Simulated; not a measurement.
# Band-structure calculation, with input and output: Li$_{2}$WO$_{4}$ (part 1 of 2)

Li$_{2}$WO$_{4}$ (R-3, 42 atoms in the cell), computed with DFT PBEsol, scalar-relativistic, plane waves, PAW, no spin polarisation.

The structure derives from a Materials Project entry.

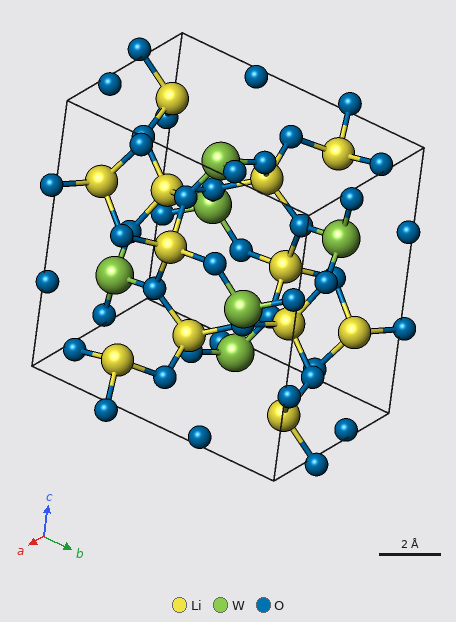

**Figure 1.** The structure (ball-and-stick view of the cell of the calculation, seen slightly off an axis). Near neighbours in the crystal (not all of them lie inside the picture): Li has 4 O at 1.93 to 1.99 Å; W has 4 O at 1.78 to 1.79 Å; O has 2 Li at 1.93 to 1.99 Å and 1 W at 1.78 to 1.79 Å.

## The input
```yaml
crystal:
  lattice:
    - [7.1800714185, 4.1454161663, 3.1909515065]
    - [-7.1800714185, 4.1454161663, 3.1909515065]
    - [0.0, -8.2908323326, 3.1909515064]
  atoms:
    - { symbol: Li, position: [0.8699031692, 0.2758085008, 0.1090762701] }
    - { symbol: Li, position: [0.8909237299, 0.1300968308, 0.7241914992] }
    - { symbol: Li, position: [0.5669740089, 0.7979344356, 0.3943782511] }
    - { symbol: Li, position: [0.4330259911, 0.2020655644, 0.6056217489] }
    - { symbol: Li, position: [0.3943782511, 0.5669740089, 0.7979344356] }
    - { symbol: Li, position: [0.7241914992, 0.8909237299, 0.1300968308] }
    - { symbol: Li, position: [0.2020655644, 0.6056217489, 0.4330259911] }
    - { symbol: Li, position: [0.1090762701, 0.8699031692, 0.2758085008] }
    - { symbol: Li, position: [0.2758085008, 0.1090762701, 0.8699031692] }
    - { symbol: Li, position: [0.7979344356, 0.3943782511, 0.5669740089] }
    - { symbol: Li, position: [0.6056217489, 0.4330259911, 0.2020655644] }
    - { symbol: Li, position: [0.1300968308, 0.7241914992, 0.8909237299] }
    - { symbol: W, position: [0.4661868636, 0.0553043255, 0.2300990743] }
    - { symbol: W, position: [0.0553043255, 0.2300990743, 0.4661868636] }
    - { symbol: W, position: [0.2300990743, 0.4661868636, 0.0553043255] }
    - { symbol: W, position: [0.5338131364, 0.9446956745, 0.7699009257] }
    - { symbol: W, position: [0.7699009257, 0.5338131364, 0.9446956745] }
    - { symbol: W, position: [0.9446956745, 0.7699009257, 0.5338131364] }
    - { symbol: O, position: [0.0285881518, 0.9948764648, 0.6869645155] }
    - { symbol: O, position: [0.3170594573, 0.6197268506, 0.2798951137] }
    - { symbol: O, position: [0.9714118482, 0.0051235352, 0.3130354845] }
    - { symbol: O, position: [0.9576769149, 0.6414781771, 0.6526063458] }
    - { symbol: O, position: [0.6197268506, 0.2798951137, 0.3170594573] }
    - { symbol: O, position: [0.4193005335, 0.0756086293, 0.7486656598] }
    - { symbol: O, position: [0.7486656598, 0.4193005335, 0.0756086293] }
    - { symbol: O, position: [0.6526063458, 0.9576769149, 0.6414781771] }
    - { symbol: O, position: [0.0051235352, 0.3130354845, 0.9714118482] }
    - { symbol: O, position: [0.3585218229, 0.3473936542, 0.0423230851] }
    - { symbol: O, position: [0.3802731494, 0.7201048863, 0.6829405427] }
    - { symbol: O, position: [0.3473936542, 0.0423230851, 0.3585218229] }
    - { symbol: O, position: [0.7201048863, 0.6829405427, 0.3802731494] }
    - { symbol: O, position: [0.0756086293, 0.7486656598, 0.4193005335] }
    - { symbol: O, position: [0.2798951137, 0.3170594573, 0.6197268506] }
    - { symbol: O, position: [0.9243913707, 0.2513343402, 0.5806994665] }
    - { symbol: O, position: [0.6414781771, 0.6526063458, 0.9576769149] }
    - { symbol: O, position: [0.0423230851, 0.3585218229, 0.3473936542] }
    - { symbol: O, position: [0.6869645155, 0.0285881518, 0.9948764648] }
    - { symbol: O, position: [0.2513343402, 0.5806994665, 0.9243913707] }
    - { symbol: O, position: [0.5806994665, 0.9243913707, 0.2513343402] }
    - { symbol: O, position: [0.6829405427, 0.3802731494, 0.7201048863] }
    - { symbol: O, position: [0.9948764648, 0.6869645155, 0.0285881518] }
    - { symbol: O, position: [0.3130354845, 0.9714118482, 0.0051235352] }
basis:
  ecutwfc: 420
kpoints:
  mp_grid: { grid: [3, 3, 3] }
  band_path:
    path:
      - [[0.0, 0.0, 0.0], [0.5, 0.0, 0.0], [0.5, -0.5, 0.5], [0.26542025, -0.73457975, 0.26542025]]
      - [[0.26542025, 0.26542025, 0.26542025], [0.0, 0.0, 0.0], [0.5, -0.5, 0.0]]
    npoints: 10
hamiltonian:
  xc: pbesol
scf:
  occupations: { method: gaussian, width: 0.02 }
  n_extra_bands: 105
output:
  forces: true
  stress: true
  eigenvalues: true
  populations: true
  dos: { projected: true, de: 0.02, nscf_kmesh: { grid: [5, 5, 5] } }
  bader: false
  write_density: true
  write_potential: true
  elf: true
  volumetric_format: npy
```

Run as:
```bash
dft run input.yaml --threads 8 --pin off --max-ram 22528MiB --backend cpu --events-out ev --progress --plain --runs-dir out
```

## The program's output
```
scf.n_extra_bands = 105 over 132 filled bands (N_el = 264.0): the run solves 237 bands
Engine: dft, x86_64-unknown-linux-gnu
Pseudopotentials: kind: paw
Pseudopotential: Li, paw, valence charge 3, recommended cutoff 420 eV (normal), Li.paw
Pseudopotential: W, paw, valence charge 14, recommended cutoff 420 eV (normal), W.paw
Pseudopotential: O, paw, valence charge 6, recommended cutoff 420 eV (normal), O.paw
Functional definition: PBEsol
  exchange = pbesol_x
  correlation = pbesol_c
Crystal: 42 atoms, lattice volume = 569.860 Å³
Basis set: ecut = 420 eV, 11087 PW (Γ), exchange–correlation on 120×120×120 points (8 copies of the dense FFT grid, shifted against one another)
Bands: 237, of which v1, the nominal top of the filled ones, is band 132 counted from 1 (131 counted from 0)
Symmetry: 6 space group operations
Space group: R-3 (ITA 148), of the structure as read, at distance tolerance 8.3e-5 Å
k-points: 6 of 27
Non-local potential: Li, projectors of the file, l = 0: 3, l = 1: 2, l = 2: 1
Non-local potential: W, projectors of the file, l = 0: 3, l = 1: 2, l = 2: 2, l = 3: 1
Non-local potential: O, projectors of the file, l = 0: 2, l = 1: 2, l = 2: 1
PAW form: soft (Blöchl's): semilocal exchange-correlation on the pseudo side does not see the compensation charge
PAW frozen core: W, regenerated for the run's functional, and the local potential with it (the file was generated under x = pbe(κ = 0.804, μ = 0.2195149727645171), c = pbe(β = 0.06672455060314922))
PAW frozen core: O, regenerated for the run's functional, and the local potential with it (the file was generated under x = pbe(κ = 0.804, μ = 0.2195149727645171), c = pbe(β = 0.06672455060314922))
PAW one-centre angular grid: Li, 110 points (default); XC on 64 Gauss nodes
PAW one-centre angular grid: W, 590 points (default); XC on 64 Gauss nodes
PAW one-centre angular grid: O, 110 points (default); XC on 64 Gauss nodes
Initial density: superposition of atomic densities (neutral atoms: chi_scale 0, normalization atom), corrected by the library's trained network
Initial wavefunctions: pseudopotential atomic-orbital guess
Functional: x = pbesol(κ = 0.804, μ = 0.12345679012345678), c = pbesol(β = 0.046)
SCF iter   1: F=—  HF=-77470.301214 eV  |F-HF|=—  |Δ(HF+E_count)|=         —  Δρ=1.43e-2  dr2=1.11e0  ethr=1.77e-3  ⟨swp⟩=6.0  Hψ=6569  notcnv=0  defer=175
preconditioner: auto → Resta (q_TF=auto, 2.400 Å⁻¹)  ε∞=2.7  [insulator: Δε(μ)=4.987 eV  Ē_g=16.748 eV  σ=0.020 eV  W_gap=1.00  n_scr=134 (ndim 8)  ℏωp=21.6 eV  f_vac=0.139  D(μ)=0.00/eV (n_scr^D=0)  ε∞_Penn≈2.7]
SCF iter   2: F=—  HF=-77470.128809 eV  |F-HF|=—  |Δ(HF+E_count)|=   1.72e-1  Δρ=7.32e-3  dr2=3.42e-1  ethr=4.21e-4  ⟨swp⟩=2.0  Hψ=1963  notcnv=0  defer=555
SCF iter   3: F=—  HF=-77470.061485 eV  |F-HF|=—  |Δ(HF+E_count)|=   6.73e-2  Δρ=1.18e-3  dr2=6.53e-3  ethr=1.29e-4  ⟨swp⟩=2.0  Hψ=1374  notcnv=0  defer=555
SCF iter   4: F=—  HF=-77470.061375 eV  |F-HF|=—  |Δ(HF+E_count)|=   1.09e-4  Δρ=3.08e-4  dr2=4.10e-4  ethr=2.47e-6  ⟨swp⟩=2.0  Hψ=1660  notcnv=0  defer=555
SCF iter   5: F=—  HF=-77470.061669 eV  |F-HF|=—  |Δ(HF+E_count)|=   2.94e-4  Δρ=2.60e-4  dr2=3.95e-4  ethr=1.55e-7  ⟨swp⟩=2.0  Hψ=1443  notcnv=0  defer=555
SCF iter   6: F=—  HF=-77470.061637 eV  |F-HF|=—  |Δ(HF+E_count)|=   3.20e-5  Δρ=4.88e-5  dr2=1.34e-5  ethr=1.50e-7  ⟨swp⟩=2.0  Hψ=1329  notcnv=0  defer=555
SCF iter   7: F=—  HF=-77470.062244 eV  |F-HF|=—  |Δ(HF+E_count)|=   6.07e-4  Δρ=1.61e-5  dr2=1.35e-6  ethr=5.07e-9  ⟨swp⟩=2.0  Hψ=1623  notcnv=0  defer=555
SCF iter   8: F=—  HF=-77470.062246 eV  |F-HF|=—  |Δ(HF+E_count)|=   2.11e-6  Δρ=9.59e-6  dr2=5.15e-7  ethr=5.10e-10  ⟨swp⟩=2.0  Hψ=1443  notcnv=0  defer=555
SCF iter   9: F=-77470.062246 eV  HF=-77470.062246 eV  |F-HF|=1.66e-8  |Δ(HF+E_count)|=   3.42e-8  Δρ=3.51e-6  dr2=6.60e-8  ethr=3.79e-11  ⟨swp⟩=16.5  Hψ=11614  notcnv=0
SCF 1 converged in 9 iterations: F = -77470.062246 eV  dr2 = 6.60e-8
  greatest PAW one-centre occupation: 1.000 electrons in one spin orbital (limit 2), on the Li atom at site 9 (counted from 0), in its partial waves of l = 0
```

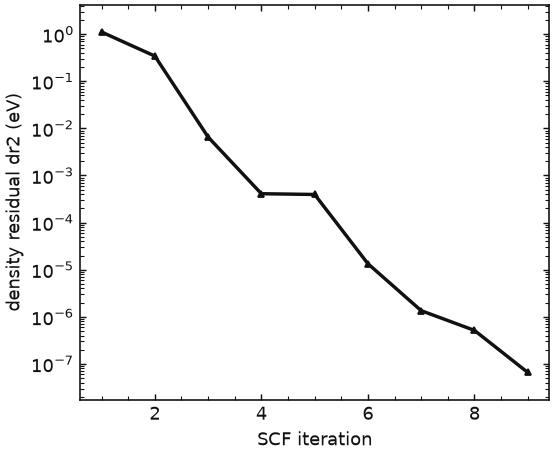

**Figure 2.** Convergence of the self-consistent field: density residual dr2 against the SCF iteration. The residual falls at every step.

```
NSCF: frozen V_eff on 52 k-points
NSCF: frozen V_eff on 23 k-points
SCF converged after 9 iterations
Free energy (F): -77470.062246 eV
Harris-Foulkes:  -77470.062246 eV  (|F-HF|=1.66e-8)
Internal energy: -77470.062246 eV  (E = F + TS)
E sigma→0 (E₀):  -77470.062246 eV
Fermi energy:    5.157835 eV
--- Per-component energies (eV) ---
  E_band       = -3558.192059
  E_kinetic    = 7134.269061
  E_local      = -22372.401827  (includes V_loc(G=0)·N_el)
  E_nonlocal   = 778.760242
  E_hartree    = 8236.422291
  E_xc         = -3450.710753
  E_vxc        = -3816.510163  (∫ρ·V_xc dr)
  E_paw        = -54505.667253  (= ΣΔE_a)
  E_vpaw       = -1755.208187  (= ΣTr[D̂ρ^β])
  E_aug_tail   = 0.058866  (compensation charges beyond the density's cutoff)
  E_ewald      = -13292.970537
  E_core_change = 2.177663  (= ΣΔE_core)
  E_smearing   = -0.000000  (= −TS)
  E_closure    = 0.000000  (closes the sum)
  Σ components = -77470.062246   (vs F -77470.062246, Δ=0.00e0)
--- Forces (eV/Å), atoms counted from 1 ---
  atom   1  Li     0.00067845    -0.00184084    -0.00021650
  atom   2  Li    -0.00125499    -0.00150797     0.00021650
  atom   3  Li    -0.00047169    -0.00030662    -0.00098191
  atom   4  Li     0.00047169     0.00030662     0.00098191
  atom   5  Li     0.00050138    -0.00025519    -0.00098191
  atom   6  Li     0.00193344    -0.00033286     0.00021650
  atom   7  Li     0.00002969    -0.00056181     0.00098191
  atom   8  Li     0.00125499     0.00150797    -0.00021650
  atom   9  Li    -0.00193344     0.00033286    -0.00021650
  atom  10  Li    -0.00002969     0.00056181    -0.00098191
  atom  11  Li    -0.00050138     0.00025519     0.00098191
  atom  12  Li    -0.00067845     0.00184084     0.00021650
  atom  13  W     -0.00207162    -0.00153935     0.00021653
  atom  14  W     -0.00029731     0.00256375     0.00021653
  atom  15  W      0.00236892    -0.00102440     0.00021653
  atom  16  W      0.00207162     0.00153935    -0.00021653
  atom  17  W     -0.00236892     0.00102440    -0.00021653
  atom  18  W      0.00029731    -0.00256375    -0.00021653
  atom  19  O      0.00121593     0.00275702     0.00090882
  atom  20  O     -0.00099935     0.00045956     0.00196374
  atom  21  O     -0.00121593    -0.00275702    -0.00090882
  atom  22  O      0.00046527     0.00054631     0.00045566
  atom  23  O      0.00089767     0.00063568     0.00196374
  atom  24  O     -0.00070205     0.00053803     0.00008555
  atom  25  O     -0.00011492    -0.00087701     0.00008555
  atom  26  O     -0.00070575     0.00012977     0.00045566
  atom  27  O     -0.00177968     0.00243153    -0.00090882
  atom  28  O     -0.00024049     0.00067609    -0.00045566
  atom  29  O     -0.00089767    -0.00063568    -0.00196374
  atom  30  O      0.00070575    -0.00012977    -0.00045566
  atom  31  O     -0.00010168     0.00109524    -0.00196374
  atom  32  O      0.00081697     0.00033898     0.00008555
  atom  33  O      0.00010168    -0.00109524     0.00196374
  atom  34  O     -0.00081697    -0.00033898    -0.00008555
  atom  35  O      0.00024049    -0.00067609     0.00045566
  atom  36  O     -0.00046527    -0.00054631    -0.00045566
  atom  37  O     -0.00299561    -0.00032548     0.00090882
  atom  38  O      0.00011492     0.00087701    -0.00008555
  atom  39  O      0.00070205    -0.00053803    -0.00008555
  atom  40  O      0.00099935    -0.00045956    -0.00196374
  atom  41  O      0.00177968    -0.00243153     0.00090882
  atom  42  O      0.00299561     0.00032548    -0.00090882
  max |Σ_I F_I| component: 1.30e-18 eV/Å
--- Stress (GPa, compression-positive) ---
       -0.018467       0.000003      -0.000000
       -0.000003      -0.018467      -0.000000
       -0.000000      -0.000000      -0.017133
  P = ⅓ Tr σ = -0.0180 GPa (-0.180 kbar)
--- Band table (eV; the first three rows and the last of 6) ---
  k-point 0: bands = ["-70.3228", "-70.3228", "-70.3228", "-70.3228", "-70.3228", "-70.3228", "-38.6276", "-38.6261", "-38.6261", "-38.6241", "-38.6241", "-38.6236", "-38.6096", "-38.6089", "-38.6089", "-38.6068", "-38.6068", "-38.6052", "-34.8383", "-34.8383", "-34.8379", "-34.8361", "-34.8361", "-34.8356", "-34.8212", "-34.8212", "-34.8205", "-34.8200", "-34.8200", "-34.8195", "-34.8084", "-34.8082", "-34.8073", "-34.8073", "-34.8072", "-34.8072", "-13.8117", "-13.6032", "-13.6032", "-13.5788",
      "-13.5209", "-13.5209", "-13.1014", "-13.1014", "-13.0894", "-13.0894", "-13.0788", "-13.0536", "-13.0230", "-13.0230", "-13.0087", "-12.9727", "-12.9727", "-12.9697", "-12.9467", "-12.9338", "-12.9245", "-12.9245", "-12.9057", "-12.9057", "-1.2401", "-1.2401", "-1.1308", "-1.1308", "-1.1167", "-1.1123", "-0.9949", "-0.9272", "-0.9272", "-0.8329", "-0.7332", "-0.7332", "-0.6362", "-0.6362", "-0.5230", "-0.5230", "-0.5105", "-0.5037", "-0.5037", "-0.4350",
      "-0.3119", "-0.3108", "-0.3108", "-0.3060", "-0.3060", "-0.2970", "-0.2337", "-0.1717", "-0.1717", "-0.0606", "0.1041", "0.1041", "0.1892", "0.2149", "0.2149", "0.3331", "0.9801", "1.1481", "1.1481", "1.2777", "1.3390", "1.3390", "1.3607", "1.3607", "1.4137", "1.5197", "1.5370", "1.5370", "1.5671", "1.5671", "1.7216", "1.7216", "1.8143", "1.8608", "1.9454", "1.9828", "1.9828", "2.0254", "2.0254", "2.0567",
      "2.1524", "2.1524", "2.2837", "2.2837", "2.3011", "2.3414", "2.3414", "2.3579", "2.3579", "2.4810", "2.5455", "2.5814", "7.8164", "7.8164", "7.8222", "7.8292", "7.8292", "7.8393", "7.8809", "7.9368", "7.9515", "7.9515", "7.9973", "8.0332", "8.0332", "9.0139", "9.2778", "9.2778", "9.3042", "9.3042", "9.3437", "9.3968", "9.5450", "9.5450", "9.5510", "9.5510", "9.5932", "9.6057", "9.7077", "9.7503",
      "9.7503", "9.7967", "9.7967", "10.2772", "10.6176", "10.6176", "11.2286", "11.4266", "11.4470", "11.4470", "12.2902", "12.3571", "12.3571", "12.4683", "12.4683", "13.6000", "13.7883", "13.8081", "13.8081", "14.2305", "14.3652", "14.3652", "14.5448", "14.5506", "14.5506", "14.7220", "14.7220", "14.9881", "14.9881", "15.0451", "15.2152", "15.2873", "15.5589", "15.5589", "15.9676", "15.9676", "16.0142", "16.0142", "16.2500", "16.6683",
      "16.7214", "16.8221", "16.8221", "16.8861", "16.8861", "16.9638", "17.4617", "17.4617", "17.4671", "17.4671", "17.7824", "17.8204", "17.8204", "17.9699", "18.3554", "18.3554", "18.7590", "18.8190", "18.8190", "18.9089", "18.9089", "18.9580", "19.0369", "19.4232", "19.4232", "19.4562", "19.6330", "19.7154", "19.7154", "19.7369", "19.8190", "19.8788", "20.1989", "20.1989", "20.2324", "20.3675", "20.3675"]
```

Timing: the PBEsol single point behind this (42 atoms in its input) needed 73 s of wall time on 8 threads of Intel Xeon Platinum 8259CL (Skylake/Cascade Lake), with a peak memory of 7 GiB. The host was shared, so the time is rough. The program was a development build.
